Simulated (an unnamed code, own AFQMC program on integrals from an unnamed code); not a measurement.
# AlSiH (singlet): AFQMC on the coupled-cluster ladder, 6-31G, part 2 of 3

unnamed code, Gaussian basis, and an in-house AFQMC program on its integrals; all values are calculated; 6-31G, frozen cores. The steps go on from the part before.

### Step 16. r2SCAN (unrestricted)

in.yaml reads:

```yaml
crystal:
  periodic: [false, false, false]
  atoms:
    - {symbol: Si, position_ang: [0.000000, -0.035961, 1.165412]}
    - {symbol: Al, position_ang: [0.000000, -0.011793, -1.224879]}
    - {symbol: H, position_ang: [0.000000, 1.317723, 0.315431]}
basis:
  gaussian: {orbitals: def2-TZVP}
magnetization: {spin_polarized: true, initial_magnetization: 0}
hamiltonian: {xc: {name: r2SCAN}}
```

Launch:

```
$ dft run in.yaml --threads 1 --pin off --events-out ev --progress --plain --max-ram 8192MiB --backend cpu
```

Log, shortened:

```text
Functional definition: r2SCAN
  name "r2SCAN"
  cite "Furness, Kaplan, Ning, Perdew & Sun, J. Phys. Chem. Lett. 11, 8208 (2020) doi:10.1021/acs.jpclett.0c02405"
  cite "Furness, Kaplan, Ning, Perdew & Sun, J. Phys. Chem. Lett. 11, 9248 (2020) doi:10.1021/acs.jpclett.0c03077"
  parent r2scan
[...]
555 factors; their error is unknown
[...]
mean field -14486.89155902 eV, -532.3834452261 hartree, gradient 6.2e-6 eV, S^2 1.037116; 9 other end points of the search recorded, 0 dependent functions left out
reference -14486.89157194 eV, -532.3834457010 hartree; 14, 14 occupied and 66, 66 virtual orbitals, 555 factors
Total energy: -14486.89157194 eV, -532.3834457010 hartree
```

Run time: 24 s. Hardware: 1 thread of AMD EPYC 7R13 (Zen 3), shared host; peak memory 1.6 GiB.

From the report: ⟨S²⟩ of the determinant 1.037 (pure singlet: 0.00). The determinant is far from a pure spin state, so its energy mixes those of several spin states (harmless only where they are near-degenerate, as at dissociation).

### Step 17. PBE0 (unrestricted)

Changes to in.yaml since step 16:

```diff
@@ -9,2 +9,3 @@
 magnetization: {spin_polarized: true, initial_magnetization: 0}
-hamiltonian: {xc: {name: r2SCAN}}
+hamiltonian: {xc: {name: PBE0}}
+output: {orbitals: {seedname: orbitals}}
```

Launched as before.

Log, shortened:

```text
Functional definition: PBE0
  name "PBE0"
  cite "Adamo & Barone, J. Chem. Phys. 110, 6158 (1999) doi:10.1063/1.478522"
  cite "Perdew, Burke & Ernzerhof, Phys. Rev. Lett. 77, 3865 (1996) doi:10.1103/PhysRevLett.77.3865"
  parent pbe
[...]
591 factors; their error is unknown
[...]
mean field -14481.97429131 eV, -532.2027389708 hartree, gradient 5.9e-6 eV, S^2 1.027388; 4 other end points of the search recorded, 0 dependent functions left out
reference -14481.97431465 eV, -532.2027398287 hartree; 14, 14 occupied and 66, 66 virtual orbitals, 591 factors
Total energy: -14481.97431465 eV, -532.2027398287 hartree
```

It took 8 s on 1 thread of AMD EPYC 7R13 (Zen 3), shared host; peak memory 1.6 GiB.

From the report: ⟨S²⟩ of the determinant 1.027 (pure singlet: 0.00). The determinant is far from a pure spin state, so its energy mixes those of several spin states (harmless only where they are near-degenerate, as at dissociation).

### Step 18. B3LYP (unrestricted)

Changes to in.yaml since step 17:

```diff
@@ -9,3 +9,2 @@
 magnetization: {spin_polarized: true, initial_magnetization: 0}
-hamiltonian: {xc: {name: PBE0}}
-output: {orbitals: {seedname: orbitals}}
+hamiltonian: {xc: {name: B3LYP}}
```

Launched as before.

Log, shortened:

```text
Functional definition: B3LYP
  name "B3LYP"
  cite "Stephens, Devlin, Chabalowski & Frisch, J. Phys. Chem. 98, 11623 (1994) doi:10.1021/j100096a001"
  cite "Becke, Phys. Rev. A 38, 3098 (1988) doi:10.1103/PhysRevA.38.3098"
  cite "Lee, Yang & Parr, Phys. Rev. B 37, 785 (1988) doi:10.1103/PhysRevB.37.785"
  cite "Vosko, Wilk & Nusair, Can. J. Phys. 58, 1200 (1980) doi:10.1139/p80-159"
[...]
564 factors; their error is unknown
[...]
mean field -14489.53140095 eV, -532.4804576278 hartree, gradient 2.6e-6 eV, S^2 1.017822; 5 other end points of the search recorded, 0 dependent functions left out
reference -14489.53159012 eV, -532.4804645795 hartree; 14, 14 occupied and 66, 66 virtual orbitals, 564 factors
Total energy: -14489.53159012 eV, -532.4804645795 hartree
```

Run time: 10 s. Hardware: 1 thread of AMD EPYC 7R13 (Zen 3), shared host; peak memory 1.6 GiB.

From the report: ⟨S²⟩ of the determinant 1.018 (pure singlet: 0.00). The determinant is far from a pure spin state, so its energy mixes those of several spin states (harmless only where they are near-degenerate, as at dissociation).

### Step 19. wB97M-V (unrestricted)

Changes to in.yaml since step 18:

```diff
@@ -9,2 +9,3 @@
 magnetization: {spin_polarized: true, initial_magnetization: 0}
-hamiltonian: {xc: {name: B3LYP}}
+hamiltonian: {xc: {name: wB97M-V}}
+output: {orbitals: {seedname: orbitals}}
```

The command is unchanged.

Log, shortened:

```text
Functional definition: wB97M-V
  name "wB97M-V"
  cite "Mardirossian & Head-Gordon, J. Chem. Phys. 144, 214110 (2016) doi:10.1063/1.4952647"
  cite "Becke, J. Chem. Phys. 107, 8554 (1997) doi:10.1063/1.475007"
  cite "Vydrov & Van Voorhis, J. Chem. Phys. 133, 244103 (2010) doi:10.1063/1.3521275"
  # Of w^i u^j: cxij and so on, Table III.
[...]
  gx(w, u) = 1 - cx + cx01*u + cx10*w
[...]
      + integral(e_c_pw_mod_opposite_spin*gos(b97_w_opposite, b97_u_opposite)) + vv10(b, c)
555 factors; their error is unknown
136 factors; integrals over basis functions are off by at most 4.2e-5 eV
[...]
mean field -14487.16919146 eV, -532.3936480304 hartree, gradient 1.7e-6 eV, S^2 1.009991; 6 other end points of the search recorded, 0 dependent functions left out
reference -14487.16922478 eV, -532.3936492548 hartree; 14, 14 occupied and 66, 66 virtual orbitals, 555 factors
Total energy: -14487.16922478 eV, -532.3936492548 hartree
```

Run time: 35 s. Hardware: 1 thread of AMD EPYC 7R13 (Zen 3), shared host; peak memory 1.6 GiB.

From the report: ⟨S²⟩ of the determinant 1.010 (pure singlet: 0.00). The determinant is far from a pure spin state, so its energy mixes those of several spin states (harmless only where they are near-degenerate, as at dissociation).

### Step 20. B2PLYP (unrestricted)

Changes to in.yaml since step 19:

```diff
@@ -9,3 +9,3 @@
 magnetization: {spin_polarized: true, initial_magnetization: 0}
-hamiltonian: {xc: {name: wB97M-V}}
-output: {orbitals: {seedname: orbitals}}
+hamiltonian: {xc: {name: B2PLYP}}
+correlation: {electrons: outside_noble_gas}
```

The command is unchanged.

Log, shortened:

```text
Functional definition: B2PLYP
  name "B2PLYP"
  cite "Grimme, J. Chem. Phys. 124, 034108 (2006) doi:10.1063/1.2148954"
  cite "Becke, Phys. Rev. A 38, 3098 (1988) doi:10.1103/PhysRevA.38.3098"
  cite "Lee, Yang & Parr, Phys. Rev. B 37, 785 (1988) doi:10.1103/PhysRevB.37.785"
[...]
498 factors; integrals over basis functions are off by at most 8.4e-4 eV
[...]
mean field -14480.38997290 eV, -532.1445163433 hartree, gradient 2.7e-8 eV, S^2 1.039317; 7 other end points of the search recorded, 0 dependent functions left out
10 core orbitals not correlated: weight in the atoms' cores, before any rotation towards them, 1.000 or more for the frozen orbitals, at most 0.000 for the correlated occupied ones
reference -14480.39009226 eV, -532.1445207298 hartree; 4, 4 occupied and 66, 66 virtual orbitals, 498 factors
second order -4.94698927 eV of doubles, -0.00000000 eV of singles
Total energy: -14481.72577937 eV, -532.1936063254 hartree
```

Run time: 17 s. Hardware: 1 thread of AMD EPYC 7R13 (Zen 3), shared host; peak memory 1.6 GiB.

From the report: ⟨S²⟩ of the determinant 1.039 (pure singlet: 0.00). The determinant is far from a pure spin state, so its energy mixes those of several spin states (harmless only where they are near-degenerate, as at dissociation).

### Step 21. Phaseless AFQMC, CISD trial on RHF

It reads the integrals that the CCSD(T) run on this determinant wrote.

Launch:

```
$ afqmc ham --method phaseless --trial cisd --walkers 4000 --populations 20 --least-time 60 --time-step 0.005 --steps-per-block 50 --equilibration-blocks 28 --max-blocks 4000 --target-error 0.00017 --factor-cut 1e-05 --seed 9713 --release-times 0.24,0.51,0.99,1.62,2.4 --release-step 0.03 --release-every 3 --taylor-order 6
```

Log:

```text
orbitals 18  electrons 4 4  factors 111 of 310
reference energy -531.23026696 Eh
CCSD correlation -0.12216955 Eh in 15 cycles, weight of the determinant in the CISD state 0.7993
energy of the start -531.352432 Eh
 block  time / (1/Eh)  mean weight  energy / Eh
     1     0.250  1.0000  -531.351164
     2     0.500  1.0000  -531.351015
     3     0.750  1.0001  -531.351404
     4     1.000  1.0000  -531.351855
     5     1.250  1.0000  -531.352623
     6     1.500  1.0002  -531.353366
     7     1.750  1.0000  -531.353781
     8     2.000  1.0000  -531.354497
     9     2.250  1.0001  -531.355207
    10     2.500  1.0001  -531.355712
    11     2.750  1.0000  -531.356378
    13     3.250  1.0001  -531.357025
    15     3.750  1.0001  -531.357345
    17     4.250  1.0000  -531.357294
    19     4.750  1.0001  -531.357649
    21     5.250  1.0000  -531.358758
    23     5.750  0.9999  -531.358528
    25     6.250  0.9999  -531.359213
    27     6.750  0.9999  -531.358447
    29     7.250  0.9999  -531.358508
    31     7.750  1.0000  -531.358190
    33     8.250  0.9999  -531.358314
    35     8.750  1.0001  -531.358197
    37     9.250  1.0001  -531.357864
    39     9.750  1.0000  -531.358409
    41    10.250  1.0001  -531.357886
    43    10.750  1.0000  -531.357993
    45    11.250  1.0002  -531.357601
    47    11.750  0.9999  -531.357501
    49    12.250  0.9999  -531.357490
    51    12.750  0.9999  -531.357461
    53    13.250  1.0000  -531.358273
    55    13.750  1.0000  -531.358198
    57    14.250  1.0000  -531.358760
    59    14.750  0.9999  -531.358208
    61    15.250  1.0000  -531.357810
    63    15.750  0.9994  -531.359636
    65    16.250  0.9998  -531.358699
    67    16.750  0.9999  -531.357357
    69    17.250  0.9999  -531.357582
    71    17.750  1.0001  -531.358494
    73    18.250  1.0000  -531.357689
    75    18.750  1.0001  -531.357829
    77    19.250  1.0000  -531.357622
    79    19.750  0.9997  -531.357463
    81    20.250  0.9998  -531.357161
    83    20.750  1.0000  -531.357009
    85    21.250  1.0001  -531.357104
    87    21.750  0.9999  -531.357905
    89    22.250  1.0001  -531.357645
    91    22.750  1.0001  -531.357590
    93    23.250  1.0001  -531.357708
    95    23.750  1.0000  -531.357654
    97    24.250  1.0001  -531.357944
    99    24.750  0.9999  -531.357954
   101    25.250  1.0001  -531.357924
   103    25.750  1.0001  -531.358264
   105    26.250  1.0001  -531.357120
   107    26.750  1.0000  -531.357604
error from the spread of 20 populations
released: time / (1/Eh)  energy / Eh  error  mean overlap
  0.24  -531.358231  0.000181  0.9989
  0.51  -531.358317  0.000144  1.0010
  0.99  -531.358505  0.000115  1.0013
  1.62  -531.358720  0.000093  1.0040
  2.40  -531.359019  0.000112  1.0043
energy -531.357951 +/- 0.000167 Eh
```

Energy -14458.9864 ± 0.0046 eV. Caveats: constraint bias not in the error.

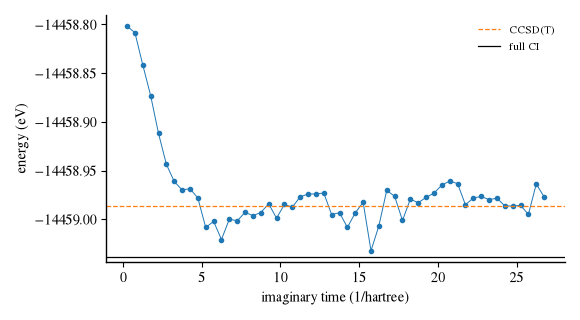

Block energies along the walk.

### Step 22. UHF

Changes to in.yaml since step 20:

```diff
@@ -7,5 +7,5 @@
 basis:
-  gaussian: {orbitals: def2-TZVP}
+  gaussian: {orbitals: 6-31G}
 magnetization: {spin_polarized: true, initial_magnetization: 0}
-hamiltonian: {xc: {name: B2PLYP}}
-correlation: {electrons: outside_noble_gas}
+hamiltonian: {xc: hf}
+output: {orbitals: {seedname: orbitals}}
```

Launch:

```
$ dft run in.yaml --threads 1 --pin off --events-out ev --progress --plain --max-ram 24576MiB --backend cuda --devices 0, --max-vram 18GiB
```

Log, shortened:

```text
Functional definition: HF
  name "HF"
  cite "Fock, Z. Phys. 61, 126 (1930) doi:10.1007/BF01340294"
  parent pbe
[...]
310 factors; integrals over basis functions are off by at most 2.1e-4 eV
[...]
mean field -14456.76719551 eV, -531.2763952863 hartree, gradient 4.4e-6 eV, S^2 1.050285; 10 other end points of the search recorded, 0 dependent functions left out
reference -14456.76719551 eV, -531.2763952863 hartree; 14, 14 occupied and 14, 14 virtual orbitals, 310 factors
Total energy: -14456.76719551 eV, -531.2763952863 hartree
```

It took 3.8 s on 1 × NVIDIA H100 80GB HBM3 with 1 thread of AMD EPYC 7R13 (Zen 3), shared host; peak host memory 1.6 GiB.

From the report: ⟨S²⟩ of the determinant 1.050 (pure singlet: 0.00). The determinant is far from a pure spin state, so its energy mixes those of several spin states (harmless only where they are near-degenerate, as at dissociation).

### Step 23. CCSD(T) on UHF

Changes to in.yaml since step 22:

```diff
@@ -9,3 +9,2 @@
 magnetization: {spin_polarized: true, initial_magnetization: 0}
-hamiltonian: {xc: hf}
-output: {orbitals: {seedname: orbitals}}
+correlation: {method: ccsd_t, electrons: outside_noble_gas, hamiltonian_folder: ham}
```

The command is unchanged.

Log, shortened:

```text
Functional definition: HF
  name "HF"
  cite "Fock, Z. Phys. 61, 126 (1930) doi:10.1007/BF01340294"
  parent pbe
[...]
310 factors; integrals over basis functions are off by at most 2.1e-4 eV
[...]
mean field -14456.76719551 eV, -531.2763952863 hartree, gradient 2.2e-6 eV, S^2 1.050285; 25 other end points of the search recorded, 0 dependent functions left out
determinant -14456.76719551 eV, -531.2763952863 hartree, with singles and doubles -14459.27390476 eV, -531.3685151521 hartree
[...]
reference -14456.76719551 eV, -531.2763952863 hartree; 4, 4 occupied and 14, 14 virtual orbitals, 310 factors
second order -1.76137728 eV of doubles, -0.00000000 eV of singles
cycle   1  -2.52993579 eV  change    6.4e-7 eV  update   1.7e-6
perturbative correction -0.11827642 eV, -0.0043465784 hartree
WARN: the results are in doubt because among natural orbitals full CI differs from the method by +0.575 eV
Total energy: -14459.41540773 eV, -531.3737152901 hartree
In doubt: among natural orbitals full CI differs from the method by +0.575 eV
```

Wall time 8.5 s (1 × NVIDIA H100 80GB HBM3 with 1 thread of AMD EPYC 7R13 (Zen 3), shared host); peak host memory 1.6 GiB.

From the report: ⟨S²⟩ of the determinant 1.050 (pure singlet: 0.00); correlation -2.6482 eV; T1 0.031; largest double amplitude 0.22. The determinant is far from a pure spin state, so its energy mixes those of several spin states (harmless only where they are near-degenerate, as at dissociation). Mind the lines of doubt at the end of the log.

This run also writes the integrals to the folder ham.

### Step 24. Full CI in the symmetry of the determinant

in.yaml reads:

```yaml
crystal:
  periodic: [false, false, false]
  atoms:
    - {symbol: Si, position_ang: [0.000000, -0.035961, 1.165412]}
    - {symbol: Al, position_ang: [0.000000, -0.011793, -1.224879]}
    - {symbol: H, position_ang: [0.000000, 1.317723, 0.315431]}
basis:
  gaussian: {orbitals: 6-31G, occupation: {up: {"A'": 11, "A''": 3}, down: {"A'": 12, "A''": 2}}}
correlation: {method: fci, electrons: outside_noble_gas}
```

The command is unchanged.

Log:

```text
Functional definition: HF
  name "HF"
  cite "Fock, Z. Phys. 61, 126 (1930) doi:10.1007/BF01340294"
  parent pbe
  exchange = exact_x
  correlation = 0
the irreps are read with x along [0.000, 1.000, 0.000], y along [0.000, 0.000, 1.000] and z along [1.000, 0.000, 0.000] of the geometry given
566 factors; integrals over basis functions are off by at most 1.2e-7 eV
Error: restricted determinants cannot hold 11 alpha and 12 beta electrons in irrep 0 (counted from 0)
```

Wall time 2.7 s (1 × NVIDIA H100 80GB HBM3 with 1 thread of AMD EPYC 7R13 (Zen 3), shared host); peak host memory 1.6 GiB.

The run was refused; it gives no energy for the table.

### Step 25. CCSDT(Q) on UHF

in.yaml reads:

```yaml
crystal:
  periodic: [false, false, false]
  atoms:
    - {symbol: Si, position_ang: [0.000000, -0.035961, 1.165412]}
    - {symbol: Al, position_ang: [0.000000, -0.011793, -1.224879]}
    - {symbol: H, position_ang: [0.000000, 1.317723, 0.315431]}
basis:
  gaussian: {orbitals: 6-31G}
magnetization: {spin_polarized: true, initial_magnetization: 0}
correlation: {method: ccsdt_q, electrons: outside_noble_gas}
```

Same command.

Log, shortened:

```text
Functional definition: HF
  name "HF"
  cite "Fock, Z. Phys. 61, 126 (1930) doi:10.1007/BF01340294"
  parent pbe
[...]
566 factors; integrals over basis functions are off by at most 1.2e-7 eV
[...]
mean field -14456.76726486 eV, -531.2763978350 hartree, gradient 7.0e-7 eV, S^2 1.050287; 24 other end points of the search recorded, 0 dependent functions left out
determinant -14456.76726486 eV, -531.2763978350 hartree, with singles and doubles -14459.27397694 eV, -531.3685178048 hartree
[...]
second order -1.76140240 eV of doubles, -0.00000000 eV of singles
cycle   1  -2.18424372 eV  change   -4.2e-1 eV  update   8.9e-2
[...]
cycle  32  -2.83021965 eV  change    2.2e-9 eV  update   7.5e-8
perturbative correction -0.04849979 eV, -0.0017823343 hartree
WARN: in the space of 8 natural orbitals, full CI finds another state of this spin 0.092 eV below this run's state, or below the method's energy where it doesn't find this run's state
WARN: the results are in doubt because among natural orbitals full CI differs from the method by +0.722 eV
Total energy: -14459.64598431 eV, -531.3821888232 hartree
In doubt: among natural orbitals full CI differs from the method by +0.722 eV
```

It took 7 s on 1 × NVIDIA H100 80GB HBM3 with 1 thread of AMD EPYC 7R13 (Zen 3), shared host; peak host memory 1.6 GiB.

From the report: ⟨S²⟩ of the determinant 1.050 (pure singlet: 0.00); correlation -2.8787 eV; T1 0.034; largest double amplitude 0.76. The determinant is far from a pure spin state, so its energy mixes those of several spin states (harmless only where they are near-degenerate, as at dissociation). Mind the lines of doubt at the end of the log.

### Step 26. CCSDTQ on UHF

Changes to in.yaml since step 25:

```diff
@@ -9,2 +9,2 @@
 magnetization: {spin_polarized: true, initial_magnetization: 0}
-correlation: {method: ccsdt_q, electrons: outside_noble_gas}
+correlation: {method: ccsdtq, electrons: outside_noble_gas}
```

Launched as before.

Log, shortened:

```text
Functional definition: HF
  name "HF"
  cite "Fock, Z. Phys. 61, 126 (1930) doi:10.1007/BF01340294"
  parent pbe
[...]
566 factors; integrals over basis functions are off by at most 1.2e-7 eV
[...]
mean field -14456.76726486 eV, -531.2763978350 hartree, gradient 7.0e-7 eV, S^2 1.050287; 24 other end points of the search recorded, 0 dependent functions left out
determinant -14456.76726486 eV, -531.2763978350 hartree, with singles and doubles -14459.27397694 eV, -531.3685178048 hartree
[...]
second order -1.76140240 eV of doubles, -0.00000000 eV of singles
cycle   1  -2.18424446 eV  change   -4.2e-1 eV  update   8.9e-2
[...]
cycle   8  -2.87567633 eV  change   -1.6e-7 eV  update   6.9e-8
WARN: in the space of 8 natural orbitals, full CI finds another state of this spin 0.090 eV below this run's state, or below the method's energy where it doesn't find this run's state
WARN: the results are in doubt because among natural orbitals full CI differs from the method by +0.719 eV
Total energy: -14459.64294119 eV, -531.3820769909 hartree
In doubt: among natural orbitals full CI differs from the method by +0.719 eV
```

It took 27 s on 1 × NVIDIA H100 80GB HBM3 with 1 thread of AMD EPYC 7R13 (Zen 3), shared host; peak host memory 1.6 GiB.

From the report: ⟨S²⟩ of the determinant 1.050 (pure singlet: 0.00); correlation -2.8757 eV; T1 0.035; largest double amplitude 0.86. The determinant is far from a pure spin state, so its energy mixes those of several spin states (harmless only where they are near-degenerate, as at dissociation). Mind the lines of doubt at the end of the log.

[end of part 2 of 3]
